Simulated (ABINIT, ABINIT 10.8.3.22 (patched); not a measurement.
**LiHF2 (C2/m): one start, several treatments of the self-energy**

How much does the gap of LiHF2 (C2/m) depend on the approximation to the self-energy?

Calculated with ABINIT 10.8.3.22 (patched build); PBEsol and many-body steps on it, plane waves.

### 1. The starting structure

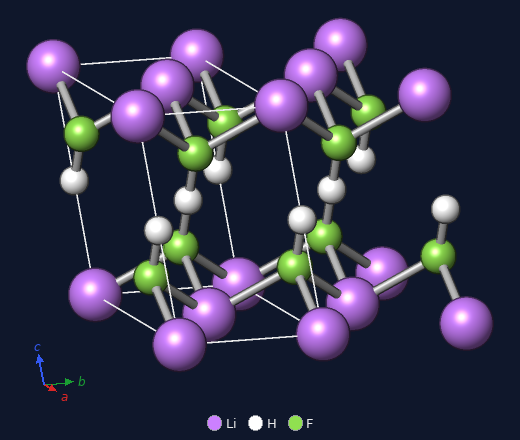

The starting structure, seen slightly off an axis (lithium purple, hydrogen white, fluorine green). 1×2×1 cells are drawn. This picture shows the conventional cell, with its axes. Some periodic images of atoms are drawn too.

The cell and positions are those that the Materials Project relaxed with its own functionals (PBE, PBE+U or r2SCAN), kept fixed.

### 2. Empty states on the mesh, 4×4×2 mesh, 37 bands

This step: ABINIT 10.8.3.22 (patched build); DFT, PBEsol, plane waves, norm-conserving pseudopotentials.

The sums over transitions need many empty states on a uniform mesh; this step solves for them.

File run.abi:

```
acell 3*1.0 Angstrom
rprim 
  2.547496000000 -1.534899000000 0.000000000000
  2.547496000000 1.534899000000 0.000000000000
  -2.526944000000 -0.000000000000 4.201520000000
ntypat 3
znucl 3 1 9
natom 4
typat 1 2 3 3
xred 
  0.000000000000 0.000000000000 0.000000000000
  0.000000000000 0.000000000000 0.500000000000
  0.209803000000 0.209803000000 0.750702000000
  0.790197000000 0.790197000000 0.249298000000
pp_dirpath "pseudos"
pseudos "Li.upf, H.upf, F.upf"
ecut 36
ngkpt 4 4 2
nshiftk 1
shiftk 0 0 0
kptopt 1
chksymbreak 0
iscf -2
irdden 1
istwfk *1
nband 37
nbdbuf 4
tolwfr 1e-09
nstep 60
prtvol 0
indata_prefix "in"
outdata_prefix "out"
tmpdata_prefix "tmp"
```

Started as:

```sh
$ abinit run.abi > log
```

Numbers of over 12 decimals in the logs are rounded to 6 here.

Log:

```text
.Version 10.8.3.22 of ABINIT. v10.8.2 released Aug 2026.

 Symmetries : space group C2/m (# 12); Bravais mC (1-face-center monocl.)
[... echo of the input left out ...]
== DATASET  1 ==================================================================
-   mpi_nproc: 1, omp_nthreads: -1 (-1 if OMP is not activated)

--- !DatasetInfo
iteration_state: {dtset: 1, }
dimensions: {natom: 4, nkpt: 14, mband: 37, nsppol: 1, nspinor: 1, nspden: 1, mpw: 2327, }
cutoff_energies: {ecut:  36.0, pawecutdg:  -1.0, }
[...]
0.83642    0.85245    0.92495    0.94834    0.94847    0.99702    1.04828    1.09624
   1.16534    1.19406    1.24794    1.27851    1.42398    1.42780    1.55149    1.55361
   1.62304    1.70818    1.78496    1.88404    1.94604
 prteigrs : prtvol=0 or 1, do not print more k-points.

== END DATASET(S) ==============================================================
================================================================================

 -outvars: echo values of variables after computation  --------
            nband          37
             nkpt          14
          spgroup          12
 [... the other variables as echoed above ...]

 Calculation completed.
```

The job ended after 13 s (1 MPI rank of Arm Neoverse V2, shared host; peak memory 0.08 GiB).

This step gave:

| Quantity | Value |
| --- | --- |
| gap | 8.408 eV |
| k of the valence top | 0, 0, 0.5 |
| k of the conduction bottom | 0, 0, 0 |
| least direct gap | 8.531 eV |
| k points computed | 14 |
| lowest point of the top converged band, above the valence top | 46.34 eV |

On this mesh the gap is 8.408 eV.

The density comes from a self-consistent run that is not shown.

### 3. Screening, 4×4×2 mesh, 33 bands, screening to 122.5 eV

The RPA dielectric matrix is built and inverted for each q.

This step: RPA screening on PBEsol, plane waves, norm-conserving pseudopotentials.

run.abi: that of step 2 with these lines changed.

```diff
@@ -22,10 +22,11 @@
 chksymbreak 0
-iscf -2
-irdden 1
 istwfk *1
-nband 37
-nbdbuf 4
-tolwfr 1e-09
-nstep 60
-prtvol 0
+occopt 1
+irdwfk 1
+optdriver 3
+nband 33
+ecuteps 4.5
+inclvkb 2
+awtr 1
+symchi 1
 indata_prefix "in"
```

Started as:

```sh
$ abinit run.abi > log
```

Log:

```text
.Version 10.8.3.22 of ABINIT. v10.8.2 released Aug 2026.

 Symmetries : space group C2/m (# 12); Bravais mC (1-face-center monocl.)
[... echo of the input left out ...]
== DATASET  1 ==================================================================
-   mpi_nproc: 1, omp_nthreads: -1 (-1 if OMP is not activated)

--- !DatasetInfo
iteration_state: {dtset: 1, }
dimensions: {natom: 4, nkpt: 14, mband: 33, nsppol: 1, nspinor: 1, nspden: 1, mpw: 2327, }
cutoff_energies: {ecut:  36.0, pawecutdg:  -1.0, }
electrons: {nelect:   1.80000000E+01, charge:   0.00000000E+00, occopt:   1.00000000E+00, tsmear:   1.00000000E-02, }

 SCREENING: Calculation of the susceptibility and dielectric matrices

 Based on a program developped by R.W. Godby, V. Olevano, G. Onida, and L. Reining.
 Incorporated in ABINIT by V. Olevano, G.-M. Rignanese, and M. Torrent.
.Using double precision arithmetic ; gwpc =  8

[... cell and pseudopotentials left out ...]
--------------------------------------------------------------------------------

 ==== K-mesh for the wavefunctions ====
 Number of points in the irreducible wedge :    14
[... list of points left out ...]
 Together with  4 symmetry operations and time-reversal symmetry
 yields    32 points in the full Brillouin Zone.

 ==== Q-mesh for the screening function ====
 Number of points in the irreducible wedge :    14
[... list of points left out ...]
 Together with  4 symmetry operations and time-reversal symmetry
 yields    32 points in the full Brillouin Zone.

 setmesh: FFT mesh size selected  =    20x   20x   30
          total number of points  =        12000

 vcoul_init : cutoff-mode = AUXILIARY_FUNCTION
 q-points for optical limit:   1
     1)      0.000010    0.000020    0.000030

- screening: taking advantage of time-reversal symmetry
- Maximum band index for partially occupied states nbvw = 9
- Remaining bands to be divided among processors   nbcw = 24
- Number of bands treated by each node ~24

 Number of electrons calculated from density =   18.0000; Expected =   18.0000
 average of density, n =  0.081179
 r_s =    1.4327
 omega_plasma =   27.4839 [eV]

 calculating chi0 at frequencies [eV] :
  1    0.000000E+00    0.000000E+00
  2    0.000000E+00    2.748392E+01

--------------------------------------------------------------------------------
  q-point number  1        q = ( 0.000000, 0.000000, 0.000000) [r.l.u.]
--------------------------------------------------------------------------------
[... chi0 elements left out ...]
 For q-point:  0.000010 0.000020 0.000030
  dielectric constant =   2.0545
  dielectric constant without local fields =   2.1514

  Average fulfillment of the sum rule on Im[epsilon] for q-point    1 :     33.03  [%]
[... wings left out ...]
  q-point number  2        q = ( 0.250000, 0.000000, 0.000000) [r.l.u.]
--------------------------------------------------------------------------------
[... chi0 elements left out ...]
  Average fulfillment of the sum rule on Im[epsilon] for q-point    2 :     46.47  [%]

 [... 12 further q-points ...]
```

The job ended after 12 s (1 MPI rank; peak memory 0.18 GiB).

Numbers from this step:

```
ε∞ with local fields, on this mesh, along the program's q direction : 2.054
the same without local fields                                       : 2.151
plasma frequency                                                    : 27.48 eV
plane waves in the screening matrix                                 : 105
```

Local fields lower ε∞ by 5 %. On a Γ-centred mesh this coarse the value itself is usually too large, while a short band sum pulls it down.

### 4. G0W0, Godby-Needs plasmon pole

The self-energy is evaluated for the states that the input lists, and the levels follow from it, in one-shot runs by the linearised quasiparticle equation.

This step: G0W0 on PBEsol, plane waves, norm-conserving pseudopotentials.

run.abi: that of step 3 with these lines changed.

```diff
@@ -25,8 +25,17 @@
 irdwfk 1
-optdriver 3
+optdriver 4
 nband 33
+gwcalctyp 0
+ecutsigx 36
+symsigma 1
+nkptgw 2
+kptgw 
+  0.0000000000 0.0000000000 0.5000000000
+  0.0000000000 0.0000000000 0.0000000000
+bdgw 
+  8 11
+  8 11
 ecuteps 4.5
-inclvkb 2
-awtr 1
-symchi 1
+irdscr 1
+ppmodel 1
 indata_prefix "in"
```

Started as:

```sh
$ abinit run.abi > log
```

Log:

```text
.Version 10.8.3.22 of ABINIT. v10.8.2 released Aug 2026.

 Symmetries : space group C2/m (# 12); Bravais mC (1-face-center monocl.)
[... echo of the input left out ...]
== DATASET  1 ==================================================================
-   mpi_nproc: 1, omp_nthreads: -1 (-1 if OMP is not activated)

--- !DatasetInfo
iteration_state: {dtset: 1, }
dimensions: {natom: 4, nkpt: 14, mband: 33, nsppol: 1, nspinor: 1, nspden: 1, mpw: 2327, }
cutoff_energies: {ecut:  36.0, pawecutdg:  -1.0, }
electrons: {nelect:   1.80000000E+01, charge:   0.00000000E+00, occopt:   1.00000000E+00, tsmear:   1.00000000E-02, }

 SIGMA: Calculation of the GW corrections

 Based on a program developped by R.W. Godby, V. Olevano, G. Onida, and L. Reining.
 Incorporated in ABINIT by V. Olevano, G.-M. Rignanese, and M. Torrent.
.Using double precision arithmetic ; gwpc =  8

[... cell and pseudopotentials left out ...]
--------------------------------------------------------------------------------

 ==== K-mesh for the wavefunctions ====
 Number of points in the irreducible wedge :    14
[... list of points left out ...]
 Together with  4 symmetry operations and time-reversal symmetry
 yields    32 points in the full Brillouin Zone.

 ==== Q-mesh for screening function ====
 Number of points in the irreducible wedge :    14
[... list of points left out ...]
 Together with  4 symmetry operations and time-reversal symmetry
 yields    32 points in the full Brillouin Zone.

 vcoul_init : cutoff-mode = AUXILIARY_FUNCTION
 q-points for optical limit:   1
     1)      0.000010    0.000020    0.000030
 setmesh: FFT mesh size selected  =    27x   27x   45
          total number of points  =        32805

 Number of electrons calculated from density =   18.0000; Expected =   18.0000
 average of density, n =  0.081179
 r_s =    1.4327
 omega_plasma =   27.4839 [eV]

 === KS Band Gaps ===
  >>>> For spin  1
   Minimum direct gap =   8.5313 [eV], located at k-point      :   0.0000  0.0000  0.0000
   Fundamental gap    =   8.4081 [eV], Top of valence bands at :   0.0000  0.0000  0.5000
                                       Bottom of conduction at :   0.0000  0.0000  0.0000
 SIGMA fundamental parameters:
 PLASMON POLE MODEL  1
 number of plane-waves for SigmaX                 2327
 number of plane-waves for SigmaC and W            105
 number of plane-waves for wavefunctions          2327
 number of bands                                    33
 number of independent spin polarizations            1
 number of spinorial components                      1
 number of k-points in IBZ                          14
 number of q-points in IBZ                          14
 number of symmetry operations                       4
 number of k-points in BZ                           32
 number of q-points in BZ                           32
 number of frequencies for dSigma/dE                 9
 frequency step for dSigma/dE [eV]                0.25
 number of omega for Sigma on real axis              0
 max omega for Sigma on real axis  [eV]           0.00
 zcut for avoiding poles [eV]                     0.10

 EPSILON^-1 parameters (SCR file):
 dimension of the eps^-1 matrix on file            105
 dimension of the eps^-1 matrix used               105
 number of plane-waves for wavefunctions          2327
 number of bands                                    33
 number of q-points in IBZ                          14
 number of frequencies                               2
 number of real frequencies                          1
 number of imag frequencies                          1

 matrix elements of self-energy operator (all in [eV])

 Perturbative Calculation

--- !SelfEnergy_ee
iteration_state: {dtset: 1, }
kpoint     : [   0.000,    0.000,    0.500, ]
spin       : 1
KS_gap     :    9.591
QP_gap     :   14.043
Delta_QP_KS:    4.452
data: !SigmaeeData |
     Band     E0 <VxcDFT>   SigX SigC(E0)      Z dSigC/dE  Sig(E)    E-E0       E
        8  -2.711 -22.449 -30.373   4.952   0.832  -0.202 -24.922  -2.472  -5.184
        9  -2.601 -22.716 -30.636   4.979   0.832  -0.203 -25.162  -2.446  -5.046
       10   6.990 -10.436  -5.691  -2.507   0.897  -0.115  -8.429   2.007   8.997
       11   9.683 -11.936  -6.668  -2.669   0.890  -0.123  -9.622   2.314  11.997

--- !SelfEnergy_ee
iteration_state: {dtset: 1, }
kpoint     : [   0.000,    0.000,    0.000, ]
spin       : 1
KS_gap     :    8.531
QP_gap     :   12.587
Delta_QP_KS:    4.056
data: !SigmaeeData |
     Band     E0 <VxcDFT>   SigX SigC(E0)      Z dSigC/dE  Sig(E)    E-E0       E
        8  -2.809 -22.503 -30.483   4.979   0.831  -0.203 -24.997  -2.494  -5.303
        9  -2.724 -23.300 -30.563   4.668   0.836  -0.197 -25.469  -2.169  -4.892
       10   5.807 -10.780  -6.129  -2.550   0.898  -0.113  -8.893   1.887   7.695
       11  10.146  -8.563  -3.435  -2.800   0.903  -0.108  -6.462   2.101  12.247

== END DATASET(S) ==============================================================
================================================================================

 -outvars: echo values of variables after computation  --------
           etotal      0.0000000000E+00
            nband          33
             nkpt          14
          spgroup          12
 [... the other variables as echoed above ...]

 Calculation completed.
```

The job ended after 3.7 s (1 MPI rank; peak memory 0.19 GiB).

This step gave:

```yaml
g0w0_gap_on_the_points_computed: 12.59 eV
starting_gap_on_the_mesh: 8.408 eV
k_of_the_valence_top: 0, 0, 0
k_of_the_conduction_bottom: 0, 0, 0
z_at_the_valence_top: 0.836
z_at_the_conduction_bottom: 0.898
least_direct_g0w0_gap_on_the_computed_points: 12.59 eV
```

The gap on the mesh goes from 8.41 eV to 12.59 eV, a correction of +4.18 eV.

### 5. G0W0, Hybertsen-Louie plasmon pole

run.abi: that of step 4 with these lines changed.

```diff
@@ -39,3 +39,3 @@
 irdscr 1
-ppmodel 1
+ppmodel 2
 indata_prefix "in"
```

Started as:

```sh
$ abinit run.abi > log
```

Log:

```text
.Version 10.8.3.22 of ABINIT. v10.8.2 released Aug 2026.

 Symmetries : space group C2/m (# 12); Bravais mC (1-face-center monocl.)
[... echo of the input left out ...]
== DATASET  1 ==================================================================
-   mpi_nproc: 1, omp_nthreads: -1 (-1 if OMP is not activated)

--- !DatasetInfo
iteration_state: {dtset: 1, }
dimensions: {natom: 4, nkpt: 14, mband: 33, nsppol: 1, nspinor: 1, nspden: 1, mpw: 2327, }
cutoff_energies: {ecut:  36.0, pawecutdg:  -1.0, }
electrons: {nelect:   1.80000000E+01, charge:   0.00000000E+00, occopt:   1.00000000E+00, tsmear:   1.00000000E-02, }

 SIGMA: Calculation of the GW corrections

 Based on a program developped by R.W. Godby, V. Olevano, G. Onida, and L. Reining.
 Incorporated in ABINIT by V. Olevano, G.-M. Rignanese, and M. Torrent.
.Using double precision arithmetic ; gwpc =  8

[... cell and pseudopotentials left out ...]
--------------------------------------------------------------------------------

 ==== K-mesh for the wavefunctions ====
 Number of points in the irreducible wedge :    14
[... list of points left out ...]
 Together with  4 symmetry operations and time-reversal symmetry
 yields    32 points in the full Brillouin Zone.

 ==== Q-mesh for screening function ====
 Number of points in the irreducible wedge :    14
[... list of points left out ...]
 Together with  4 symmetry operations and time-reversal symmetry
 yields    32 points in the full Brillouin Zone.

 vcoul_init : cutoff-mode = AUXILIARY_FUNCTION
 q-points for optical limit:   1
     1)      0.000010    0.000020    0.000030
 setmesh: FFT mesh size selected  =    27x   27x   45
          total number of points  =        32805

 Number of electrons calculated from density =   18.0000; Expected =   18.0000
[...]
number of omega for Sigma on real axis              0
 max omega for Sigma on real axis  [eV]           0.00
 zcut for avoiding poles [eV]                     0.10

 EPSILON^-1 parameters (SCR file):
 dimension of the eps^-1 matrix on file            105
 dimension of the eps^-1 matrix used               105
 number of plane-waves for wavefunctions          2327
 number of bands                                    33
 number of q-points in IBZ                          14
 number of frequencies                               2
 number of real frequencies                          1
 number of imag frequencies                          1

 matrix elements of self-energy operator (all in [eV])

 Perturbative Calculation

--- !SelfEnergy_ee
iteration_state: {dtset: 1, }
kpoint     : [   0.000,    0.000,    0.500, ]
spin       : 1
KS_gap     :    9.591
QP_gap     :   14.668
Delta_QP_KS:    5.077
data: !SigmaeeData |
     Band     E0 <VxcDFT>   SigX SigC(E0)      Z dSigC/dE  Sig(E)    E-E0       E
        8  -2.711 -22.449 -30.373   4.372   0.897  -0.115 -25.634  -3.185  -5.896
        9  -2.601 -22.716 -30.636   4.399   0.896  -0.116 -25.872  -3.156  -5.757
       10   6.990 -10.436  -5.691  -2.678   0.930  -0.076  -8.515   1.920   8.911
[...]
--- !SelfEnergy_ee
iteration_state: {dtset: 1, }
kpoint     : [   0.000,    0.000,    0.000, ]
spin       : 1
KS_gap     :    8.531
QP_gap     :   13.047
Delta_QP_KS:    4.516
data: !SigmaeeData |
     Band     E0 <VxcDFT>   SigX SigC(E0)      Z dSigC/dE  Sig(E)    E-E0       E
[...]
10   5.807 -10.780  -6.129  -2.754   0.930  -0.076  -9.017   1.764   7.571
       11  10.146  -8.563  -3.435  -2.928   0.933  -0.071  -6.509   2.053  12.200

== END DATASET(S) ==============================================================
================================================================================

 -outvars: echo values of variables after computation  --------
           etotal      0.0000000000E+00
            nband          33
             nkpt          14
          spgroup          12
 [... the other variables as echoed above ...]

 Calculation completed.
```

The job ended after 3.7 s (1 MPI rank; peak memory 0.19 GiB).

This step gave:

```
G0W0 gap on the points computed              : 13.05 eV
starting gap on the mesh                     : 8.408 eV
k of the valence top                         : 0, 0, 0
k of the conduction bottom                   : 0, 0, 0
Z at the valence top                         : 0.899
Z at the conduction bottom                   : 0.93
least direct G0W0 gap on the computed points : 13.05 eV
```

Against G0W0 in ABINIT (4×4×2 mesh, 33 bands, screening to 122.5 eV, Godby-Needs plasmon pole), the gap moves by +0.460 eV.

### 6. G0W0, von der Linden-Horsch plasmon pole

run.abi: that of step 5 with these lines changed.

```diff
@@ -39,3 +39,3 @@
 irdscr 1
-ppmodel 2
+ppmodel 3
 indata_prefix "in"
```

Started as:

```sh
$ abinit run.abi > log
```

Log:

```text
.Version 10.8.3.22 of ABINIT. v10.8.2 released Aug 2026.

 Symmetries : space group C2/m (# 12); Bravais mC (1-face-center monocl.)
[... echo of the input left out ...]
== DATASET  1 ==================================================================
-   mpi_nproc: 1, omp_nthreads: -1 (-1 if OMP is not activated)

--- !DatasetInfo
iteration_state: {dtset: 1, }
dimensions: {natom: 4, nkpt: 14, mband: 33, nsppol: 1, nspinor: 1, nspden: 1, mpw: 2327, }
cutoff_energies: {ecut:  36.0, pawecutdg:  -1.0, }
[...]
Band     E0 <VxcDFT>   SigX SigC(E0)      Z dSigC/dE  Sig(E)    E-E0       E
[...]
10   5.807 -10.780  -6.129  -2.687   0.940  -0.063  -8.934   1.847   7.654
       11  10.146  -8.563  -3.435  -2.956   0.946  -0.058  -6.509   2.054  12.200

== END DATASET(S) ==============================================================
================================================================================

 -outvars: echo values of variables after computation  --------
           etotal      0.0000000000E+00
            nband          33
             nkpt          14
          spgroup          12
 [... the other variables as echoed above ...]

 Calculation completed.
```

Run time: 2.7 s. Hardware: 1 MPI rank; peak memory 0.19 GiB.

This step gave:

```yaml
g0w0_gap_on_the_points_computed: 12.74 eV
starting_gap_on_the_mesh: 8.408 eV
k_of_the_valence_top: 0, 0, 0
k_of_the_conduction_bottom: 0, 0, 0
least_direct_g0w0_gap_on_the_computed_points: 12.74 eV
```

Against G0W0 in ABINIT (4×4×2 mesh, 33 bands, screening to 122.5 eV, Godby-Needs plasmon pole), the gap moves by +0.157 eV.

(Continued in part 2 of 3.)

[Paths, hosts, dates, memory and timing lines, banners, echoed tables and standing remarks are left out of the program output.]

[Logs are printed without paths, hosts, clocks, repeated set-up lines and the standing remarks that a program may print on its own settings, such as how far it seeks lower states.]

[Runs of the session that timed out or met a known fault of the program may be left out.]

[Hosts, paths, dates, database ids (printed as entryN), source tags and the programs' standing remarks are cut or masked in the printed files.]

[G0W0 gaps are taken among the corrected bands and points alone; a level outside them can change the order at an edge.]

[Where the unnamed code stands beside ABINIT at settings called matched, ABINIT's density can come from a denser mesh and the files from another edition; pairs whose starting gaps differed by over 0.03 eV were left out, so agreement reads better than it is.]
